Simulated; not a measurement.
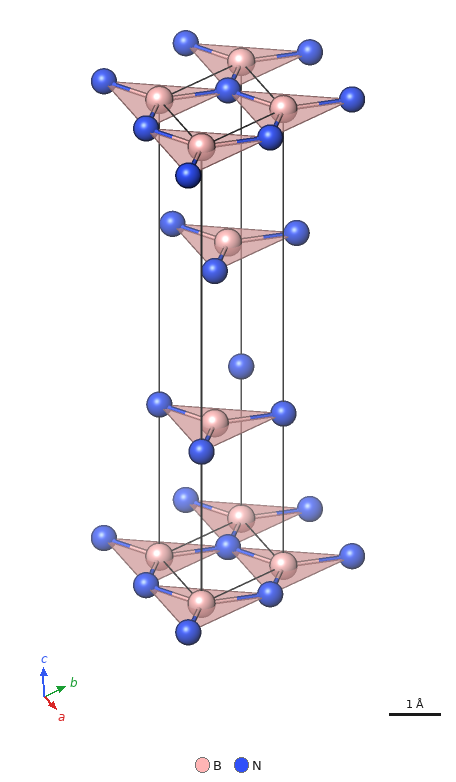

Fig. 1: The structure as given in the input (polyhedral view of the cell 3 times as large as that of the calculation, set on its symmetry axes, seen at an oblique angle; polyhedra are completed across the faces of the cell).

# Geometry relaxation of BN (part 1 of 2)

- system: BN (R3m, 2 atoms in the cell)
- method: DFT PBE+D3(BJ), scalar-relativistic, plane waves, PAW, no spin polarisation

The structure derives from a Materials Project entry. It belongs to a series of runs on one base structure; here: relaxed at 12 GPa.

The input
```yaml
crystal:
  lattice:
    - [1.2530563198, 0.7234524035, 3.2939237303]
    - [-1.2530563198, 0.7234524035, 3.2939237303]
    - [0.0, -1.4469048071, 3.2939237303]
  atoms:
    - { symbol: B, position: [0.9996973422, 0.9996973422, 0.9996973422] }
    - { symbol: "N", position: [0.3327356578, 0.3327356578, 0.3327356578] }
basis:
  ecutwfc: 420
kpoints:
  mp_grid: { grid: [12, 12, 12] }
hamiltonian:
  xc: pbe
  dispersion: d3bj
scf:
  occupations: { method: fixed }
output:
  forces: true
  stress: true
  eigenvalues: true
relax:
  adjacent_minimum: "off"
  f_tol: 0.001
  max_steps: 60
  cell: { stress_tol: 0.02, p_target: 12.0 }
```

Launch command:
```bash
dft run input.yaml --threads 1 --pin off --max-ram 3072MiB --backend cpu --events-out ev --progress --plain --runs-dir out
```

The program's output
```
basis.fft_grid_basis auto: the FFT boxes are laid along the combinations [[1, 0, -1], [0, 1, -1], [0, 0, 1]] of the cell's own vectors, 2.506, 2.506 and 3.598 Å long. The dense box has 18×18×25 points. Along the cell's own vectors, as sized, it would have 25×25×25, 1.93 times as many. Of the 6 symmetry operations that the crystal satisfies within crystal.symmetry.tolerance (time reversal apart; of a slab, those that keep its plane) the dense box along the cell's own vectors carries 6, and the one as laid loses 4 of those. basis.fft_grid_basis: typed keeps the cell's own vectors: state it where this run's energies or levels are differenced outside the engine with another run's, or held beside a run that keeps those vectors.
Engine: dft, x86_64-unknown-linux-gnu
Pseudopotentials: kind: paw
Pseudopotential: B, paw, valence charge 3, recommended cutoff 420 eV (normal), B.paw
Pseudopotential: N, paw, valence charge 5, recommended cutoff 420 eV (normal), N.paw
Functional definition: PBE
  parameter kappa = 0.804
  parameter beta = 0.06672455060314922
  exchange = pbe_x(kappa = kappa, mu = beta*pi^2/3)
  correlation = pbe_c(beta = beta)
Crystal: 2 atoms, lattice volume = 17.916 Å³
Basis set: ecut = 420 eV, 347 PW (Γ), FFT grids on a1−a3, a2−a3, a3, exchange–correlation on 36×36×50 points (8 copies of the dense FFT grid, shifted against one another)
Bands: 8, of which v1, the nominal top of the filled ones, is band 4 counted from 1 (3 counted from 0)
Symmetry: 6 space group operations
Space group: R3m (ITA 160), of the structure as read, at distance tolerance 2.6e-5 Å
k-points: 189 of 1728 (time reversal used)
Non-local potential: B, projectors of the file, l = 0: 2, l = 1: 2, l = 2: 1
Non-local potential: N, projectors of the file, l = 0: 2, l = 1: 2, l = 2: 1
PAW form: soft (Blöchl's): semilocal exchange-correlation on the pseudo side does not see the compensation charge
PAW one-centre angular grid: B, 110 points (default); XC on 64 Gauss nodes
PAW one-centre angular grid: N, 110 points (default); XC on 64 Gauss nodes
Initial density: superposition of atomic densities (neutral atoms: chi_scale 0, normalization atom), corrected by the library's trained network
Initial wavefunctions: pseudopotential atomic-orbital guess
Functional: x = pbe(κ = 0.804, μ = 0.2195149727645171), c = pbe(β = 0.06672455060314922)
SCF iter   1: F=—  HF=-542.685740 eV  |F-HF|=—  |Δ(HF+E_count)|=         —  Δρ=1.66e-3  dr2=1.75e-4  ethr=1.77e-3  ⟨swp⟩=4.0  Hψ=8560  notcnv=0  defer=301
preconditioner: auto → none  [insulator: Δε(μ)=4.227 eV  Ē_g=18.621 eV  n_scr=2 (ndim 8)  ℏωp=24.8 eV  f_vac=0.000  ε∞_Penn≈2.8]
SCF iter   2: F=—  HF=-542.686649 eV  |F-HF|=—  |Δ(HF+E_count)|=   9.09e-4  Δρ=8.57e-4  dr2=3.09e-5  ethr=2.19e-6  ⟨swp⟩=2.0  Hψ=4165  notcnv=0  defer=371
SCF iter   3: F=—  HF=-542.686815 eV  |F-HF|=—  |Δ(HF+E_count)|=   1.66e-4  Δρ=4.23e-4  dr2=6.86e-6  ethr=3.86e-7  ⟨swp⟩=2.0  Hψ=2412  notcnv=0  defer=325
SCF iter   4: F=—  HF=-542.686870 eV  |F-HF|=—  |Δ(HF+E_count)|=   5.46e-5  Δρ=4.35e-5  dr2=1.89e-7  ethr=8.58e-8  ⟨swp⟩=2.0  Hψ=2614  notcnv=0  defer=377
iter 5 did not close the SCF: its close was put off for the readings that it lacked (scf_convergence_deferred on its scf_iter line)
SCF iter   5: F=-542.686870 eV  HF=-542.686870 eV  |F-HF|=2.66e-8  |Δ(HF+E_count)|=   4.26e-9  Δρ=1.57e-5  dr2=1.84e-8  ethr=2.37e-9  ⟨swp⟩=2.0  Hψ=2268  notcnv=0  defer=376
SCF iter   6: F=-542.686870 eV  HF=-542.686870 eV  |F-HF|=2.26e-10  |Δ(HF+E_count)|=   3.14e-8  Δρ=2.56e-6  dr2=5.68e-10  ethr=2.30e-10  ⟨swp⟩=4.9  Hψ=8263  notcnv=0
SCF 1 converged in 6 iterations: F = -542.686870 eV  dr2 = 5.68e-10
  greatest PAW one-centre occupation: 0.797 electrons in one spin orbital (limit 2), on the N atom at site 1 (counted from 0), in its partial waves of l = 0
relax step   1: F+E_penalty+E_count = -542.68686956 eV  Δ(F+E_penalty+E_count) = +0.000e0 eV  max|allowed force component| = 1.488e-4 eV/Å  Δτ_max = 0.0000 Å  P = -0.004 GPa  Ω = 17.916 Å³  (6 SCF iters, dr2 threshold 1.00e-7 eV, accepted)
Crystal: 2 atoms, lattice volume = 16.830 Å³
Basis set: ecut = 420 eV, 311 PW (Γ), FFT grids on a1−a3, a2−a3, a3, exchange–correlation on 36×36×50 points (8 copies of the dense FFT grid, shifted against one another)
Initial density: handed on by an earlier stage of this run
Initial wavefunctions: those handed on with the density
iter 1 solved again at ethr=2.41e-4 eV; its pass at ethr=3.10e-3 eV (dr2=1.92e-2 eV) is discarded
SCF iter   1: F=—  HF=-542.685896 eV  |F-HF|=—  |Δ(HF+E_count)|=         —  Δρ=9.56e-3  dr2=2.02e-2  ethr=2.41e-4  ⟨swp⟩=1.0  Hψ=12524  notcnv=0  defer=38
preconditioner: auto → none  [insulator: Δε(μ)=4.183 eV  Ē_g=19.040 eV  n_scr=2 (ndim 8)  ℏωp=25.6 eV  f_vac=0.000  ε∞_Penn≈2.8]
SCF iter   2: F=—  HF=-542.680516 eV  |F-HF|=—  |Δ(HF+E_count)|=   5.38e-3  Δρ=4.39e-3  dr2=2.25e-3  ethr=2.41e-4  ⟨swp⟩=2.8  Hψ=2588  notcnv=0  defer=371
SCF iter   3: F=—  HF=-542.680216 eV  |F-HF|=—  |Δ(HF+E_count)|=   3.00e-4  Δρ=1.37e-3  dr2=3.26e-4  ethr=2.81e-5  ⟨swp⟩=2.5  Hψ=2566  notcnv=0  defer=371
SCF iter   4: F=—  HF=-542.680270 eV  |F-HF|=—  |Δ(HF+E_count)|=   5.39e-5  Δρ=3.67e-4  dr2=9.72e-6  ethr=4.08e-6  ⟨swp⟩=2.7  Hψ=2600  notcnv=0  defer=371
SCF iter   5: F=—  HF=-542.680283 eV  |F-HF|=—  |Δ(HF+E_count)|=   1.30e-5  Δρ=1.72e-5  dr2=3.61e-8  ethr=2.50e-9  ⟨swp⟩=5.2  Hψ=10256  notcnv=0
SCF iter   6: F=-542.680283 eV  HF=-542.680283 eV  |F-HF|=8.00e-10  |Δ(HF+E_count)|=   5.01e-9  Δρ=2.25e-6  dr2=3.32e-10  ethr=4.52e-10  ⟨swp⟩=2.1  Hψ=5429  notcnv=0
SCF 2 converged in 6 iterations: F = -542.680283 eV  dr2 = 3.32e-10
  greatest PAW one-centre occupation: 0.799 electrons in one spin orbital (limit 2), on the N atom at site 1 (counted from 0), in its partial waves of l = 0
relax step   2: F+E_penalty+E_count = -542.68028289 eV  Δ(F+E_penalty+E_count) = +6.587e-3 eV  max|allowed force component| = 2.317e-2 eV/Å  Δτ_max = 0.0002 Å  P = +5.771 GPa  Ω = 16.830 Å³  energy of the carried Pulay correction = +4.476e-3 eV  (6 SCF iters, dr2 threshold 2.00e-7 eV, accepted)
Crystal: 2 atoms, lattice volume = 15.867 Å³
Basis set: ecut = 420 eV, 303 PW (Γ), FFT grids on a1−a3, a2−a3, a3, exchange–correlation on 36×36×50 points (8 copies of the dense FFT grid, shifted against one another)
iter 1 solved again at ethr=1.71e-4 eV; its pass at ethr=3.10e-3 eV (dr2=1.37e-2 eV) is discarded
SCF iter   1: F=—  HF=-542.659248 eV  |F-HF|=—  |Δ(HF+E_count)|=         —  Δρ=8.55e-3  dr2=1.46e-2  ethr=1.71e-4  ⟨swp⟩=1.0  Hψ=12553  notcnv=0  defer=68
preconditioner: auto → none  [insulator: Δε(μ)=4.005 eV  Ē_g=19.321 eV  n_scr=2 (ndim 8)  ℏωp=26.4 eV  f_vac=0.000  ε∞_Penn≈2.9]
SCF iter   2: F=—  HF=-542.655987 eV  |F-HF|=—  |Δ(HF+E_count)|=   3.26e-3  Δρ=3.99e-3  dr2=1.70e-3  ethr=1.71e-4  ⟨swp⟩=2.8  Hψ=2587  notcnv=0  defer=371
SCF iter   3: F=—  HF=-542.655912 eV  |F-HF|=—  |Δ(HF+E_count)|=   7.53e-5  Δρ=1.36e-3  dr2=2.67e-4  ethr=2.12e-5  ⟨swp⟩=2.8  Hψ=2600  notcnv=0  defer=371
SCF iter   4: F=—  HF=-542.655989 eV  |F-HF|=—  |Δ(HF+E_count)|=   7.68e-5  Δρ=3.36e-4  dr2=7.39e-6  ethr=3.34e-6  ⟨swp⟩=2.7  Hψ=2595  notcnv=0  defer=371
SCF iter   5: F=—  HF=-542.655997 eV  |F-HF|=—  |Δ(HF+E_count)|=   8.50e-6  Δρ=1.47e-5  dr2=1.91e-8  ethr=2.50e-9  ⟨swp⟩=5.1  Hψ=10028  notcnv=0
SCF iter   6: F=-542.655997 eV  HF=-542.655997 eV  |F-HF|=4.26e-10  |Δ(HF+E_count)|=   1.08e-8  Δρ=2.65e-6  dr2=6.43e-10  ethr=2.39e-10  ⟨swp⟩=2.0  Hψ=5159  notcnv=0
SCF 3 converged in 6 iterations: F = -542.655997 eV  dr2 = 6.43e-10
  greatest PAW one-centre occupation: 0.801 electrons in one spin orbital (limit 2), on the N atom at site 1 (counted from 0), in its partial waves of l = 0
relax step   3: F+E_penalty+E_count = -542.65599710 eV  Δ(F+E_penalty+E_count) = +2.429e-2 eV  max|allowed force component| = 2.779e-2 eV/Å  Δτ_max = 0.0020 Å  P = +10.079 GPa  Ω = 15.867 Å³  energy of the carried Pulay correction = +8.703e-3 eV  (6 SCF iters, dr2 threshold 2.00e-7 eV, accepted)
Crystal: 2 atoms, lattice volume = 15.013 Å³
Basis set: ecut = 420 eV, 285 PW (Γ), FFT grids on a1−a3, a2−a3, a3, exchange–correlation on 36×36×50 points (8 copies of the dense FFT grid, shifted against one another)
iter 1 solved again at ethr=1.14e-4 eV; its pass at ethr=3.10e-3 eV (dr2=9.12e-3 eV) is discarded
SCF iter   1: F=—  HF=-542.614216 eV  |F-HF|=—  |Δ(HF+E_count)|=         —  Δρ=7.61e-3  dr2=9.68e-3  ethr=1.14e-4  ⟨swp⟩=1.0  Hψ=12681  notcnv=0  defer=198
preconditioner: auto → none  [insulator: Δε(μ)=3.791 eV  Ē_g=19.533 eV  n_scr=2 (ndim 8)  ℏωp=27.1 eV  f_vac=0.000  ε∞_Penn≈2.9]
SCF iter   2: F=—  HF=-542.612857 eV  |F-HF|=—  |Δ(HF+E_count)|=   1.36e-3  Δρ=3.68e-3  dr2=1.24e-3  ethr=1.14e-4  ⟨swp⟩=2.7  Hψ=2540  notcnv=0  defer=373
SCF iter   3: F=—  HF=-542.612992 eV  |F-HF|=—  |Δ(HF+E_count)|=   1.34e-4  Δρ=1.40e-3  dr2=2.17e-4  ethr=1.55e-5  ⟨swp⟩=2.9  Hψ=2576  notcnv=0  defer=373
SCF iter   4: F=—  HF=-542.613090 eV  |F-HF|=—  |Δ(HF+E_count)|=   9.86e-5  Δρ=2.75e-4  dr2=4.42e-6  ethr=2.72e-6  ⟨swp⟩=2.7  Hψ=2592  notcnv=0  defer=373
SCF iter   5: F=—  HF=-542.613097 eV  |F-HF|=—  |Δ(HF+E_count)|=   6.67e-6  Δρ=1.54e-5  dr2=1.57e-8  ethr=2.50e-9  ⟨swp⟩=5.0  Hψ=9833  notcnv=0
SCF iter   6: F=-542.613097 eV  HF=-542.613097 eV  |F-HF|=1.72e-10  |Δ(HF+E_count)|=   1.48e-8  Δρ=2.69e-6  dr2=6.53e-10  ethr=1.96e-10  ⟨swp⟩=2.0  Hψ=5122  notcnv=0
SCF 4 converged in 6 iterations: F = -542.613097 eV  dr2 = 6.53e-10
relax step   4: F+E_penalty+E_count = -542.61309684 eV  Δ(F+E_penalty+E_count) = +4.290e-2 eV  max|allowed force component| = 5.852e-2 eV/Å  Δτ_max = 0.0030 Å  P = +12.445 GPa  Ω = 15.013 Å³  energy of the carried Pulay correction = +1.269e-2 eV  (6 SCF iters, dr2 threshold 2.00e-7 eV, accepted)
Crystal: 2 atoms, lattice volume = 15.008 Å³
iter 1 solved again at ethr=4.03e-7 eV; its pass at ethr=3.10e-3 eV (dr2=3.22e-5 eV) is discarded
SCF iter   1: F=—  HF=-542.612988 eV  |F-HF|=—  |Δ(HF+E_count)|=         —  Δρ=5.86e-4  dr2=3.41e-5  ethr=4.03e-7  ⟨swp⟩=2.3  Hψ=11223  notcnv=0  defer=372
preconditioner: auto → none  [insulator: Δε(μ)=3.758 eV  Ē_g=19.494 eV  n_scr=2 (ndim 8)  ℏωp=27.1 eV  f_vac=0.000  ε∞_Penn≈2.9]
SCF iter   2: F=—  HF=-542.612979 eV  |F-HF|=—  |Δ(HF+E_count)|=   9.48e-6  Δρ=1.96e-4  dr2=2.48e-6  ethr=4.03e-7  ⟨swp⟩=2.5  Hψ=2033  notcnv=0  defer=371
SCF iter   3: F=—  HF=-542.612979 eV  |F-HF|=—  |Δ(HF+E_count)|=   7.56e-7  Δρ=6.81e-5  dr2=3.13e-7  ethr=2.50e-9  ⟨swp⟩=7.2  Hψ=8952  notcnv=0
SCF iter   4: F=-542.612979 eV  HF=-542.612979 eV  |F-HF|=3.23e-8  |Δ(HF+E_count)|=   1.31e-7  Δρ=2.55e-5  dr2=3.88e-8  ethr=2.50e-9  ⟨swp⟩=5.0  Hψ=7538  notcnv=0
SCF 5 converged in 4 iterations: F = -542.612979 eV  dr2 = 3.88e-8
relax step   5: F+E_penalty+E_count = -542.61297942 eV  Δ(F+E_penalty+E_count) = +1.174e-4 eV  max|allowed force component| = 3.599e-3 eV/Å  Δτ_max = 0.0036 Å  P = +12.038 GPa  Ω = 15.008 Å³  energy of the carried Pulay correction = +1.272e-2 eV  (4 SCF iters, dr2 threshold 2.00e-7 eV, accepted)
Crystal: 2 atoms, lattice volume = 15.011 Å³
iter 1 solved again at ethr=3.47e-9 eV; its pass at ethr=3.10e-3 eV (dr2=2.78e-7 eV) is discarded
SCF iter   1: F=—  HF=-542.613168 eV  |F-HF|=—  |Δ(HF+E_count)|=         —  Δρ=4.61e-5  dr2=2.69e-7  ethr=3.47e-9  ⟨swp⟩=1.0  Hψ=10325  notcnv=0
preconditioner: auto → none  [insulator: Δε(μ)=3.759 eV  Ē_g=19.494 eV  n_scr=2 (ndim 8)  ℏωp=27.1 eV  f_vac=0.000  ε∞_Penn≈2.9]
SCF iter   2: F=—  HF=-542.613169 eV  |F-HF|=—  |Δ(HF+E_count)|=   9.00e-8  Δρ=1.63e-5  dr2=2.28e-8  ethr=3.36e-9  ⟨swp⟩=2.4  Hψ=2192  notcnv=0
SCF iter   3: F=-542.613169 eV  HF=-542.613169 eV  |F-HF|=1.63e-9  |Δ(HF+E_count)|=   5.24e-9  Δρ=5.21e-6  dr2=3.31e-9  ethr=9.09e-11  ⟨swp⟩=5.4  Hψ=7457  notcnv=0
SCF 6 converged in 3 iterations: F = -542.613169 eV  dr2 = 3.31e-9
relax step   6: F+E_penalty+E_count = -542.61316851 eV  Δ(F+E_penalty+E_count) = -1.891e-4 eV  max|allowed force component| = 1.602e-4 eV/Å  Δτ_max = 0.0002 Å  P = +12.000 GPa  Ω = 15.011 Å³  energy of the carried Pulay correction = +1.271e-2 eV  (3 SCF iters, dr2 threshold 7.27e-9 eV, accepted)
Basis set: ecut = 420 eV, 285 PW (Γ), FFT grids on a1−a3, a2−a3, a3, exchange–correlation on 36×36×48 points (8 copies of the dense FFT grid, shifted against one another)
Initial wavefunctions: pseudopotential atomic-orbital guess (no wavefunctions were taken with the density)
iter 1 solved again at ethr=1.11e-7 eV; its pass at ethr=3.10e-3 eV (dr2=8.91e-6 eV) is discarded
SCF iter   1: F=—  HF=-542.608875 eV  |F-HF|=—  |Δ(HF+E_count)|=         —  Δρ=5.52e-4  dr2=5.26e-6  ethr=1.11e-7  ⟨swp⟩=2.5  Hψ=12494  notcnv=0  defer=351
SCF iter   2: F=—  HF=-542.608895 eV  |F-HF|=—  |Δ(HF+E_count)|=   2.01e-5  Δρ=2.71e-4  dr2=1.28e-6  ethr=6.58e-8  ⟨swp⟩=2.6  Hψ=2266  notcnv=0  defer=210
SCF iter   3: F=—  HF=-542.608902 eV  |F-HF|=—  |Δ(HF+E_count)|=   7.42e-6  Δρ=7.66e-5  dr2=3.72e-7  ethr=1.60e-8  ⟨swp⟩=2.2  Hψ=2175  notcnv=0
SCF iter   4: F=—  HF=-542.608903 eV  |F-HF|=—  |Δ(HF+E_count)|=   2.21e-7  Δρ=8.43e-6  dr2=2.82e-9  ethr=4.65e-9  ⟨swp⟩=2.2  Hψ=2185  notcnv=0
SCF iter   5: F=—  HF=-542.608903 eV  |F-HF|=—  |Δ(HF+E_count)|=   5.42e-9  Δρ=9.11e-7  dr2=3.83e-11  ethr=3.52e-11  ⟨swp⟩=2.5  Hψ=2254  notcnv=0
SCF iter   6: F=-542.608903 eV  HF=-542.608903 eV  |F-HF|=0.00e0  |Δ(HF+E_count)|=  6.53e-11  Δρ=5.70e-8  dr2=2.34e-13  ethr=1.00e-12  ⟨swp⟩=6.9  Hψ=7835  notcnv=0
SCF 7 converged in 6 iterations: F = -542.608903 eV  dr2 = 2.34e-13
relax step   7: F+E_penalty+E_count = -542.60890254 eV  Δ(F+E_penalty+E_count) = +4.266e-3 eV  max|allowed force component| = 3.428e-4 eV/Å  Δτ_max = 0.0000 Å  P = +11.503 GPa  Ω = 15.011 Å³  stress off target by 6.82e-1 GPa  SCF on the basis re-selected at this cell (its energy is not comparable with the rows above)  (6 SCF iters)
basis re-selected at this cell: Δ(F+E_penalty+E_count) = +4.266e-3 eV, ΔP = -0.497 GPa vs the last step (what re-selecting the basis moved, of the pressure what is left beyond the Pulay correction that the steps carried, after the strain that the cell walked since its last selection, with what the two solves' SCF thresholds leave and, on support functions, any second-order correction that the steps lacked; it is no measure of the basis error at this ecutwfc). The dense FFT grid was sized anew with the basis: this SCF ran on 18×18×24 points, the steps before it on 18×18×25, so part of this shift can come from that change (see relax.cell in the input reference). This SCF's stress stands 6.82e-1 GPa from its target on what of the cell is left free (relax.cell.stress_tol is 2.00e-2 GPa) and its largest allowed force component is 3.43e-4 eV/Å (relax.f_tol is 1.00e-3 eV/Å): not within both, so this SCF does not close the relaxation
Crystal: 2 atoms, lattice volume = 14.906 Å³
iter 1 solved again at ethr=2.53e-6 eV; its pass at ethr=3.10e-3 eV (dr2=2.02e-4 eV) is discarded
SCF iter   1: F=—  HF=-542.601770 eV  |F-HF|=—  |Δ(HF+E_count)|=         —  Δρ=1.03e-3  dr2=1.80e-4  ethr=2.53e-6  ⟨swp⟩=2.0  Hψ=11429  notcnv=0  defer=370
preconditioner: auto → none  [insulator: Δε(μ)=3.743 eV  Ē_g=19.532 eV  n_scr=2 (ndim 8)  ℏωp=27.2 eV  f_vac=0.000  ε∞_Penn≈2.9]
SCF iter   2: F=—  HF=-542.601741 eV  |F-HF|=—  |Δ(HF+E_count)|=   2.92e-5  Δρ=4.80e-4  dr2=2.21e-5  ethr=2.26e-6  ⟨swp⟩=2.5  Hψ=2344  notcnv=0  defer=247
SCF iter   3: F=—  HF=-542.601743 eV  |F-HF|=—  |Δ(HF+E_count)|=   1.38e-6  Δρ=1.78e-4  dr2=3.76e-6  ethr=2.76e-7  ⟨swp⟩=2.5  Hψ=2214  notcnv=0  defer=282
SCF iter   4: F=-542.601744 eV  HF=-542.601744 eV  |F-HF|=9.54e-8  |Δ(HF+E_count)|=   1.63e-6  Δρ=3.76e-5  dr2=8.42e-8  ethr=2.50e-9  ⟨swp⟩=4.9  Hψ=9042  notcnv=0
SCF 8 converged in 4 iterations: F = -542.601744 eV  dr2 = 8.42e-8
relax step   8: F+E_penalty+E_count = -542.60174436 eV  Δ(F+E_penalty+E_count) = +7.158e-3 eV  max|allowed force component| = 6.627e-3 eV/Å  Δτ_max = 0.0005 Å  P = +12.084 GPa  Ω = 14.906 Å³  energy of the carried Pulay correction = +5.288e-4 eV  (4 SCF iters, dr2 threshold 2.00e-7 eV, accepted)
Crystal: 2 atoms, lattice volume = 14.930 Å³
iter 1 solved again at ethr=1.12e-7 eV; its pass at ethr=3.10e-3 eV (dr2=9.00e-6 eV) is discarded
```

The PBE+D3(BJ) cell relaxation behind this (2 atoms in its input) needed 23 s of wall time on one thread of Intel Xeon 6975P-C (Granite Rapids), with a peak memory of 0.38 GiB. The host was shared, and the program was a development build.
